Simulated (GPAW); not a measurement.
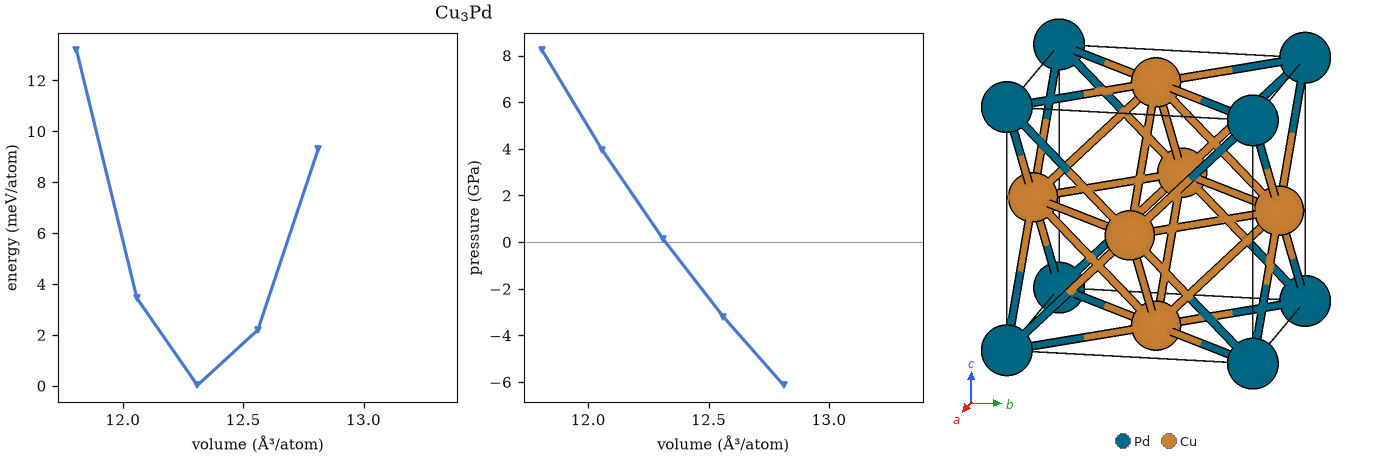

Plotted: energy and pressure against volume for Cu₃Pd, space group Pm-3m (No. 221). The conventional cell is drawn beside the plot.

Cell as given: a = 3.690 Å, b = 3.690 Å, c = 3.690 Å, α = 90.00°, β = 90.00°, γ = 90.00°; 4 atoms.

Computed with GPAW 26.7.0: PAW DFT in plane waves, on a grid or in atomic orbitals, no spin polarisation; energies at scaled volumes of the given cell, shape and fractions fixed, counted from the fit's minimum, third-order Birch-Murnaghan fit. Level: PBEsol.

k mesh 7×7×7; occupations Fermi–Dirac; smearing width 0.05 eV; potentials PAW data sets made by gpaw setup for the functional; wave cutoff 600 eV; program settings basis pw.

The points at volume 13.06 Å³/atom and 13.31 Å³/atom are left out of the plot. What values does the calculation give there?

```tsv
volume (Å³/atom)	energy (meV/atom)	pressure (GPa)
13.06	20.83	-8.75
13.31	36.13	-11.03
```

Timing: the PBEsol equation of state behind this (4 atoms in its input) took 3.9 min of wall time on one thread of Arm Neoverse V2. The host was shared with other jobs.
